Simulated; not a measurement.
## Single-point calculation of AlAs

System: AlAs (slab, 6 atoms in the cell).
Method: DFT PBEsol, scalar-relativistic, plane waves, PAW, no spin polarisation.

The structure derives from an entry of the Crystallography Open Database. It belongs to a series of runs on one base structure; here: the substrate alone at its places in the stack. Figures and captions count atoms from 1; the log counts them from 0 in places.

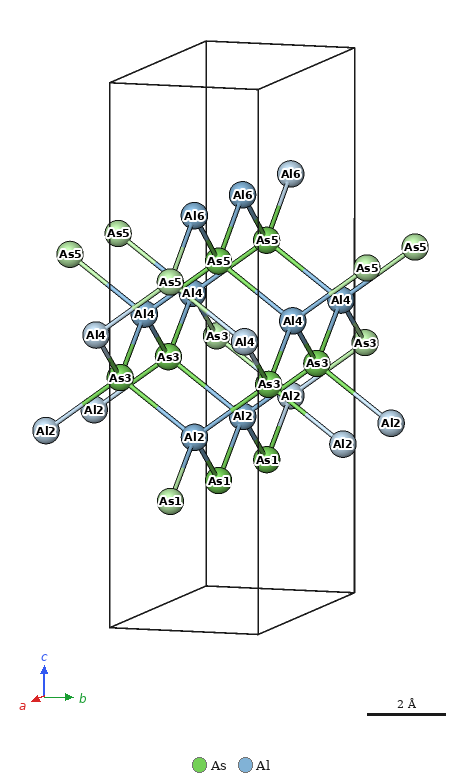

Figure 1. The structure as given in the input (ball-and-stick view of the 2 × 1 repeat of the cell, with the vacuum cut short, seen slightly off an axis; neighbours outside the cell are drawn fainter; atoms are numbered from 1 in the order of the input). An atom can appear more than once, as a periodic image. Near neighbours in the periodic cell (some may lie outside the picture): As has 2 Al at 2.44 Å; Al has 4 As at 2.43 to 2.48 Å; As has 4 Al at 2.43 to 2.48 Å; Al has 2 As at 2.48 Å.

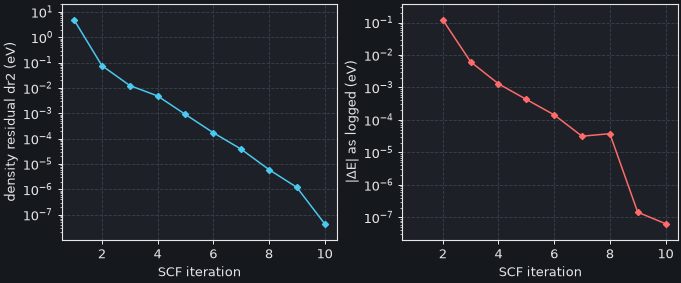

Figure 2. Convergence of the self-consistent field: density residual dr2 and size of the energy change against the SCF iteration. The residual falls at every step.

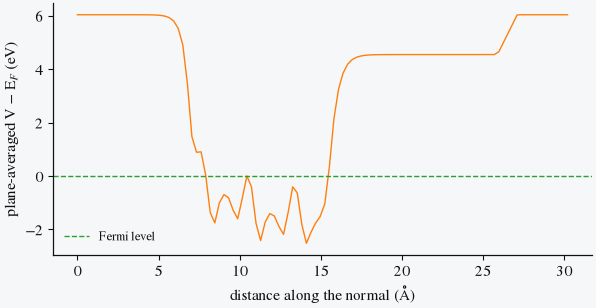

Figure 3. Plane average of the electrostatic potential energy of an electron across the cell, from the Fermi level. The vacuum level lies 4.55 eV above the Fermi level on the upper side and 6.04 eV on the lower.

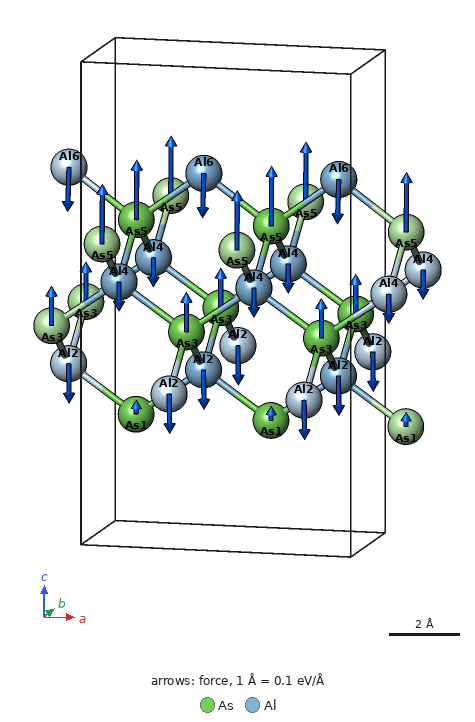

Figure 4. Forces on the atoms as blue arrows (ball-and-stick view of the 2 × 1 repeat of the cell, with the vacuum cut short, seen slightly off an axis; neighbours outside the cell are drawn fainter; atoms are numbered from 1 in the order of the input). The largest act on As5 (0.18 eV/Å); Al6 (0.13 eV/Å); As3 (0.12 eV/Å); Al2 (0.12 eV/Å), among others. The geometry is not a stationary point of this energy.

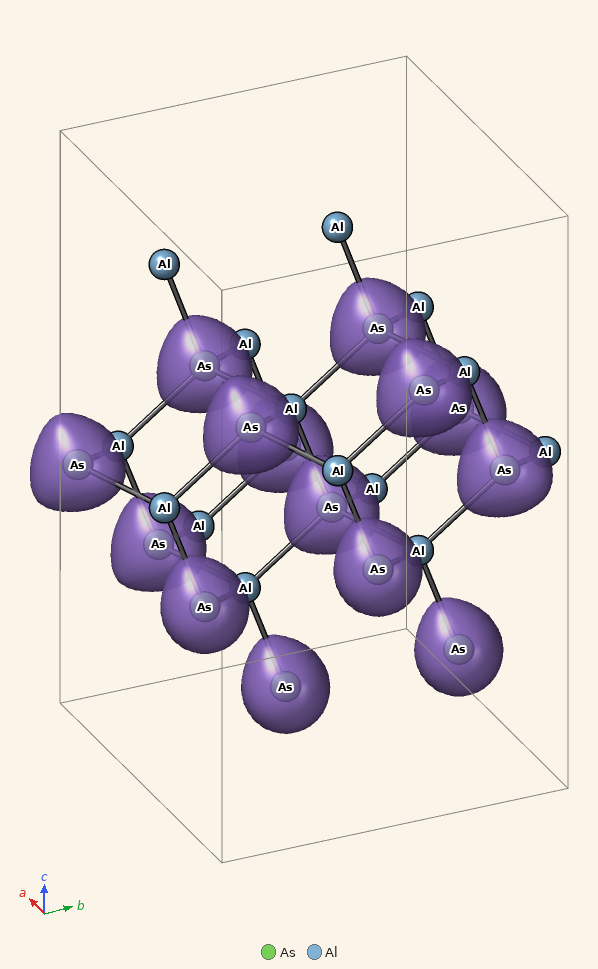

Figure 5. Isosurface of the valence electron density at 0.5 e/Å³ (purple), seen at an oblique angle. Sticks mark near contacts. At this value the density breaks into separate islands; it holds about 65 % of the electrons treated as valence. It is pinched off along the Al–As (2.43 Å) and Al–As (2.48 Å) contacts. On the grid the lowest density along these lines, outside the cores, is 0.37 e/Å³ (Al–As, 2.43 Å) and 0.34 e/Å³ (Al–As, 2.48 Å). Core electrons are frozen (PAW), so the fields are smoothed inside the atomic spheres.

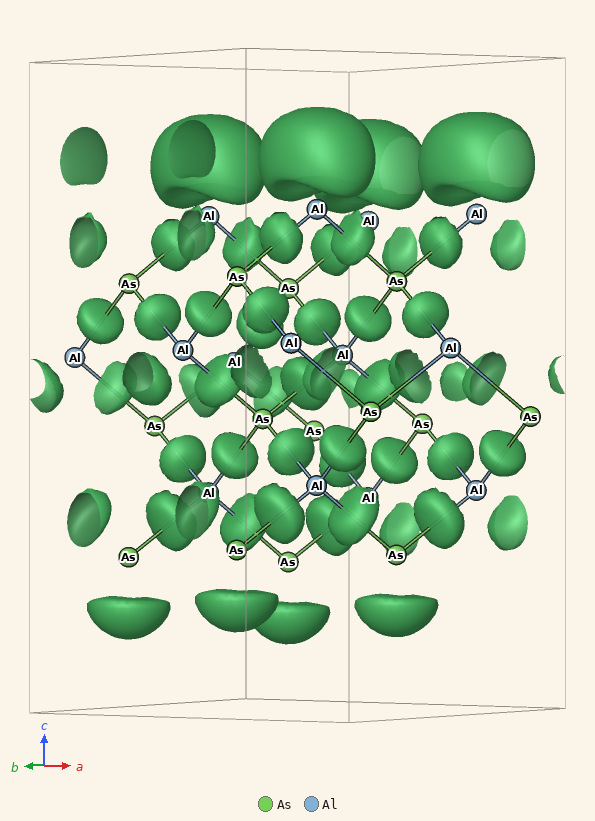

Figure 6. Isosurface of the electron localisation function at 0.8 (green), seen at an oblique angle. Core shells and regions of very low density are left out. Sticks mark near contacts. Values along the shortest contacts: Al–As (2.43 Å): the ELF peaks at about 0.90 between the atoms, as expected for localised, shared-pair bonding.

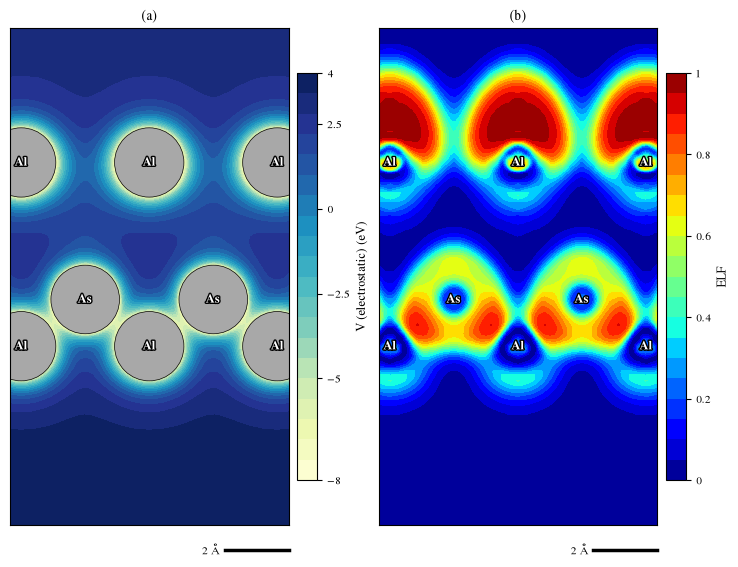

Figure 7. (a) electrostatic potential (local pseudopotential plus Hartree) felt by an electron; (b) ELF on the (100) plane of the calculation cell, a cut from vacuum to vacuum. Grey discs, where drawn, cover atomic cores. Atoms in the plane: Al and As. Al–As (2.48 Å): the ELF peaks at about 0.90 between the atoms (a shared electron pair).

The input that produced these results follows, with the program's output.

**Input file**
```yaml
crystal:
  lattice:
    - [4.0125456545, 0.0, 0.0]
    - [0.0, 4.0125456545, 0.0]
    - [0.0, 0.0, 30.4905551726]
  atoms:
    - { symbol: As, position: [0.2813828243, 0.5, 0.2518442693] }
    - { symbol: Al, position: [0.7813450198, 0.5, 0.2975269889] }
    - { symbol: As, position: [0.7824719959, 0.0, 0.3455541936] }
    - { symbol: Al, position: [0.2825195415, 0.0, 0.3907072198] }
    - { symbol: As, position: [0.2837263991, 0.5, 0.4387358056] }
    - { symbol: Al, position: [0.7838839905, 0.5, 0.4863338009] }
basis:
  ecutwfc: 420
kpoints:
  mp_grid: { grid: [9, 9, 1] }
hamiltonian:
  xc: pbesol
scf:
  occupations: { method: gaussian, width: 0.1 }
output:
  forces: true
  stress: true
  eigenvalues: true
  write_density: true
  write_potential: true
  elf: true
  volumetric_format: npy
efield:
  axis: 3
  dipole_correction: true
  ramp_width: 0.04
```

Launch command:
```bash
dft run input.yaml --threads 4 --pin off --max-ram 10240MiB --backend cpu --events-out ev --progress --plain --runs-dir out
```

**What the program printed**
```
Engine: dft, aarch64-unknown-linux-gnu
Pseudopotentials: kind: paw
Pseudopotential: As, paw, valence charge 15, recommended cutoff 420 eV (normal), As.paw
Pseudopotential: Al, paw, valence charge 3, recommended cutoff 420 eV (normal), Al.paw
Functional definition: PBEsol
  exchange = pbesol_x
  correlation = pbesol_c
Crystal: 6 atoms, lattice volume = 490.914 Å³
Basis set: ecut = 420 eV, 9573 PW (Γ), exchange–correlation on 54×54×432 points (8 copies of the dense FFT grid, shifted against one another)
Bands: 33, of which v1, the nominal top of the filled ones, is band 27 counted from 1 (26 counted from 0)
Symmetry: 2 space group operations
Space group: Pm (ITA 6), of the structure as read, at distance tolerance 7.9e-5 Å
k-points: 25 of 81 (time reversal used)
Non-local potential: As, projectors of the file, l = 0: 2, l = 1: 2, l = 2: 3, l = 3: 1
Non-local potential: Al, projectors of the file, l = 0: 2, l = 1: 2, l = 2: 1
PAW form: soft (Blöchl's): semilocal exchange-correlation on the pseudo side does not see the compensation charge
PAW frozen core: As, regenerated for the run's functional, and the local potential with it (the file was generated under x = pbe(κ = 0.804, μ = 0.2195149727645171), c = pbe(β = 0.06672455060314922))
PAW frozen core: Al, regenerated for the run's functional, and the local potential with it (the file was generated under x = pbe(κ = 0.804, μ = 0.2195149727645171), c = pbe(β = 0.06672455060314922))
PAW one-centre angular grid: As, 590 points (default); XC on 64 Gauss nodes
PAW one-centre angular grid: Al, 110 points (default); XC on 64 Gauss nodes
Initial density: superposition of atomic densities (neutral atoms: chi_scale 0, normalization atom), corrected by the library's trained network
Initial wavefunctions: pseudopotential atomic-orbital guess
Functional: x = pbesol(κ = 0.804, μ = 0.12345679012345678), c = pbesol(β = 0.046)
SCF iter   1: F=—  HF=-16011.405049 eV  |F-HF|=—  |Δ(HF+E_count)|=         —  Δρ=5.47e-3  dr2=4.92e0  ethr=1.77e-3  p=0.091 e·Å  D=3.34e-2 V/Å  ΔV_dip=-1.02 eV  dr2_dipole=1.78e0  V_vac-E_F(+/−)=4.77/5.79 eV  ⟨swp⟩=8.9  Hψ=4054  notcnv=0
efield: sawtooth ramp at fractional position 0.8491 (placed from the atoms, in the widest stretch of the axis that holds none; the zero of the levels goes with the place), width 0.0400; the density the first Hamiltonian is built on has a dipole p = 0.091 e·Å; the dipole correction subtracts the counter field D = 3.34e-2 V/Å, which shifts the + side's vacuum level by -1.02 eV against the − side's; the planar-averaged density in the ramp window peaks in size at 5.3e-7 e/Å³
preconditioner: auto → LDOS  [metal: Δε(μ)=0.039 eV  Ē_g=7.311 eV  σ=0.100 eV  W_gap=0.21  n_scr=62 (ndim 8)  ℏωp=8.2 eV  f_vac=0.644  D(μ)=3.89/eV (n_scr^D=10)  β→1.0]
SCF iter   2: F=—  HF=-16011.283746 eV  |F-HF|=—  |Δ(HF+E_count)|=   1.21e-1  Δρ=1.54e-3  dr2=7.69e-2  ethr=1.77e-3  p=0.133 e·Å  D=4.90e-2 V/Å  ΔV_dip=-1.49 eV  dr2_dipole=1.27e-2  V_vac-E_F(+/−)=4.65/6.14 eV  ⟨swp⟩=2.6  Hψ=1115  notcnv=0  defer=24
SCF iter   3: F=—  HF=-16011.277577 eV  |F-HF|=—  |Δ(HF+E_count)|=   6.17e-3  Δρ=7.59e-4  dr2=1.26e-2  ethr=1.42e-4  p=0.128 e·Å  D=4.72e-2 V/Å  ΔV_dip=-1.44 eV  dr2_dipole=3.81e-4  V_vac-E_F(+/−)=4.62/6.06 eV  ⟨swp⟩=2.0  Hψ=1078  notcnv=0  defer=26
SCF iter   4: F=—  HF=-16011.276275 eV  |F-HF|=—  |Δ(HF+E_count)|=   1.30e-3  Δρ=3.14e-4  dr2=4.88e-3  ethr=2.33e-5  p=0.129 e·Å  D=4.75e-2 V/Å  ΔV_dip=-1.45 eV  dr2_dipole=6.01e-4  V_vac-E_F(+/−)=4.61/6.06 eV  ⟨swp⟩=2.0  Hψ=1050  notcnv=0  defer=26
SCF iter   5: F=—  HF=-16011.275846 eV  |F-HF|=—  |Δ(HF+E_count)|=   4.30e-4  Δρ=1.74e-4  dr2=9.09e-4  ethr=9.03e-6  p=0.131 e·Å  D=4.81e-2 V/Å  ΔV_dip=-1.47 eV  dr2_dipole=1.32e-4  V_vac-E_F(+/−)=4.58/6.05 eV  ⟨swp⟩=2.2  Hψ=1063  notcnv=0  defer=26
SCF iter   6: F=—  HF=-16011.275702 eV  |F-HF|=—  |Δ(HF+E_count)|=   1.44e-4  Δρ=8.59e-5  dr2=1.73e-4  ethr=1.68e-6  p=0.132 e·Å  D=4.85e-2 V/Å  ΔV_dip=-1.48 eV  dr2_dipole=1.24e-5  V_vac-E_F(+/−)=4.57/6.04 eV  ⟨swp⟩=2.4  Hψ=1432  notcnv=0  defer=26
SCF iter   7: F=—  HF=-16011.275670 eV  |F-HF|=—  |Δ(HF+E_count)|=   3.17e-5  Δρ=3.98e-5  dr2=3.88e-5  ethr=3.21e-7  p=0.132 e·Å  D=4.87e-2 V/Å  ΔV_dip=-1.49 eV  dr2_dipole=3.40e-6  V_vac-E_F(+/−)=4.56/6.04 eV  ⟨swp⟩=2.0  Hψ=1358  notcnv=0  defer=26
SCF iter   8: F=—  HF=-16011.275708 eV  |F-HF|=—  |Δ(HF+E_count)|=   3.79e-5  Δρ=1.76e-5  dr2=6.08e-6  ethr=7.19e-8  p=0.132 e·Å  D=4.88e-2 V/Å  ΔV_dip=-1.49 eV  dr2_dipole=1.57e-6  V_vac-E_F(+/−)=4.56/6.04 eV  ⟨swp⟩=2.9  Hψ=1527  notcnv=0  defer=26
SCF iter   9: F=—  HF=-16011.275708 eV  |F-HF|=—  |Δ(HF+E_count)|=   1.45e-7  Δρ=5.16e-6  dr2=1.21e-6  ethr=1.13e-8  p=0.132 e·Å  D=4.88e-2 V/Å  ΔV_dip=-1.49 eV  dr2_dipole=4.36e-7  V_vac-E_F(+/−)=4.55/6.04 eV  ⟨swp⟩=2.5  Hψ=1253  notcnv=0  defer=26
SCF iter  10: F=-16011.275708 eV  HF=-16011.275708 eV  |F-HF|=9.00e-10  |Δ(HF+E_count)|=   6.43e-8  Δρ=1.92e-6  dr2=4.44e-8  ethr=1.85e-10  p=0.133 e·Å  D=4.88e-2 V/Å  ΔV_dip=-1.49 eV  dr2_dipole=7.11e-9  V_vac-E_F(+/−)=4.55/6.04 eV  ⟨swp⟩=18.3  Hψ=6744  notcnv=0
SCF 1 converged in 10 iterations: F = -16011.275708 eV  dr2 = 4.44e-8
  greatest PAW one-centre occupation: 0.999 electrons in one spin orbital (limit 2), on the As atom at site 0 (counted from 0), in its partial waves of l = 2
WARN: The input density's exchange-correlation potential varies sharply where the density is thin. Do not read a vacuum level from v_tot or v_xc, or from such a field of the output density. On a cell that repeats whose density bears no net charge and no dipole along the vacuum's axis use v_es (v_loc + v_h of the components); under efield.dipole_correction with no amplitude use v_es + v_field, which holds any external_charges[].barrier, or the levels of the report's work_function block, which leave it out; under a non-zero efield.amplitude the vacuum is tilted and has no level; on a cell that repeats and bears such a dipole with no correction it is tilted too, and efield.dipole_correction with no amplitude gives each side of its ramp a level where efield: is served; in a cell that repeats whose density bears a net charge (total_charge, or a fill off its count) it is curved and has none; of a slab under crystal.periodic whose density bears no net charge use v_es, which has a level on each side, short of where the two are joined; of another it falls or rises all the way out and has none; of a slab beside external_charges read slab_vacuum_level instead, which it has where they leave it neutral. The grid or the basis barely resolves most such structure, and the values can differ between equally converged runs; as a rule a tighter scf.convergence.dr2_threshold does not remove it. Where the density itself ripples (under the LDA too) a higher basis.ecutwfc lessens it. The files hold the spikes' plane waves up to the density's cutoff. Files: v_tot and the like, and their columns of v_z.tsv (output.write_potential); v_xc and the like, and their columns of v_comp_z.tsv (output.write_potential_components); where files of the output density stand in their place, no point of their own thin density is over the threshold below, and this is of outcome.potential() and, of a run that writes arrays (npy), the arrays of these names. Measured: with its Gaussian average of σ = 0.25 Å subtracted twice, the exchange-correlation potential is over 0.1 eV at 21 of the grid points where the equally averaged density (valence and model cores) is under 1e-3 e/Å³, and 0.135 eV at the most among them, at an averaged density of 3.7e-9 e/Å³. See output.write_potential in the manual, Limitations
SCF converged after 10 iterations
Free energy (F): -16011.275708 eV
Harris-Foulkes:  -16011.275708 eV  (|F-HF|=9.00e-10)
Internal energy: -16011.254067 eV  (E = F + TS)
E sigma→0 (E₀):  -16011.264887 eV
Entropy (-TS):   -0.021641 eV (-3.607 meV/atom)
Fermi energy:    -1.986176 eV
Dipole field:    D = 0.048922 V/Å  (p = 0.132724 e·Å, saw-weighted, corrected)
Work function:   Φ+ = 4.5524 eV   Φ− = 6.0441 eV
Levels:          The Fermi level and band energies are counted from a zero that moves with the ramp; work functions are not
--- Per-component energies (eV) ---
  E_band       = -1258.135646
  E_kinetic    = 371.680681
  E_local      = -50199.589530  (includes V_loc(G=0)·N_el)
  E_nonlocal   = -1972.993317
  E_hartree    = 25088.368297
  E_xc         = -348.655498
  E_vxc        = -317.802191  (∫ρ·V_xc dr)
  E_paw        = -6742.958333  (= ΣΔE_a)
  E_vpaw       = 682.546619  (= ΣTr[D̂ρ^β])
  E_aug_tail   = 0.000016  (compensation charges beyond the density's cutoff)
  E_efield     = 0.003247  (sawtooth field / dipole correction)
  E_vefield    = 1.296922  (∫n·V_field dr)
  E_ewald      = 17789.933667
  E_core_change = 2.956703  (= ΣΔE_core)
  E_smearing   = -0.021641  (= −TS)
  E_closure    = 0.000000  (closes the sum)
  Σ components = -16011.275708   (vs F -16011.275708, Δ=0.00e0)
--- Forces (eV/Å), atoms counted from 1 ---
  atom   1  As     0.00130352     0.00000000     0.04327950
  atom   2  Al     0.00164671     0.00000000    -0.11785340
  atom   3  As    -0.00009119     0.00000000     0.11798352
  atom   4  Al    -0.00011763     0.00000000    -0.08789605
  atom   5  As     0.00128521     0.00000000     0.17687671
  atom   6  Al    -0.00403239     0.00000000    -0.13242799
  max |Σ_I F_I| component: 3.77e-5 eV/Å
--- Stress (GPa, compression-positive) ---
       -0.164495       0.000000      -0.006513
        0.000000      -0.961905       0.000000
       -0.006513       0.000000      -0.045003
  P = ⅓ Tr σ = -0.3905 GPa (-3.905 kbar)
--- Band table (eV; the first three rows and the last of 25) ---
  k-point 0: bands = ["-37.1037", "-37.1026", "-37.0976", "-37.0693", "-37.0584", "-36.6839", "-36.6780", "-36.6748", "-36.6656", "-36.6567", "-36.5248", "-36.4728", "-36.4722", "-36.3355", "-36.3279", "-13.8926", "-13.0126", "-11.7253", "-7.2740", "-5.4078", "-4.1876", "-4.1067", "-3.3048", "-3.1432", "-3.0748", "-2.2429", "-1.8083", "-0.9276", "-0.5164", "0.1481", "0.6800", "1.1750", "1.4316"]
  k-point 1: bands = ["-37.1038", "-37.1025", "-37.0976", "-37.0692", "-37.0584", "-36.6839", "-36.6780", "-36.6749", "-36.6654", "-36.6567", "-36.5247", "-36.4728", "-36.4722", "-36.3355", "-36.3279", "-13.8218", "-12.9650", "-11.7104", "-7.2126", "-5.6213", "-4.3286", "-4.1227", "-4.0313", "-3.2674", "-2.5719", "-2.2397", "-1.9910", "-1.1758", "-0.2767", "0.5718", "0.8614", "1.0114", "1.7125"]
  k-point 2: bands = ["-37.1039", "-37.1024", "-37.0976", "-37.0689", "-37.0585", "-36.6839", "-36.6780", "-36.6750", "-36.6650", "-36.6568", "-36.5244", "-36.4728", "-36.4723", "-36.3355", "-36.3279", "-13.6213", "-12.8433", "-11.6818", "-7.0815", "-6.2313", "-5.0709", "-4.4626", "-3.9385", "-3.1755", "-2.5084", "-2.2421", "-2.2201", "-1.5952", "-0.2089", "0.3494", "0.8173", "1.5664", "2.4186"]
  k-point 24: bands = ["-37.1041", "-37.1019", "-37.0980", "-37.0672", "-37.0590", "-36.6843", "-36.6769", "-36.6752", "-36.6638", "-36.6573", "-36.5235", "-36.4732", "-36.4724", "-36.3359", "-36.3269", "-12.4915", "-12.1167", "-11.0606", "-7.5476", "-7.0616", "-6.8021", "-5.2096", "-4.9820", "-4.5658", "-4.2526", "-2.6976", "-2.6430", "-2.0017", "-1.7177", "0.3982", "0.8164", "1.3353", "1.6400"]
```

**Key numbers**

```tsv
quantity	value
outcome	converged
electrons treated	54
free energy	−16011.2757 eV
work function, top face	4.55 eV
work function, bottom face	6.04 eV
Fermi energy	−1.986 eV
gap on the k-point mesh	none (metallic)
work function (upper face)	4.55 eV
largest force (length of the vector)	0.177 eV/Å
hardware	4 threads of Arm Neoverse V1, 24 GiB of memory available, shared host
wall time	19 s (CPU time 72 s)
peak memory	0.88 GiB
```

**Notes**

The program warns: the exchange-correlation potential is rough where the density is thin.
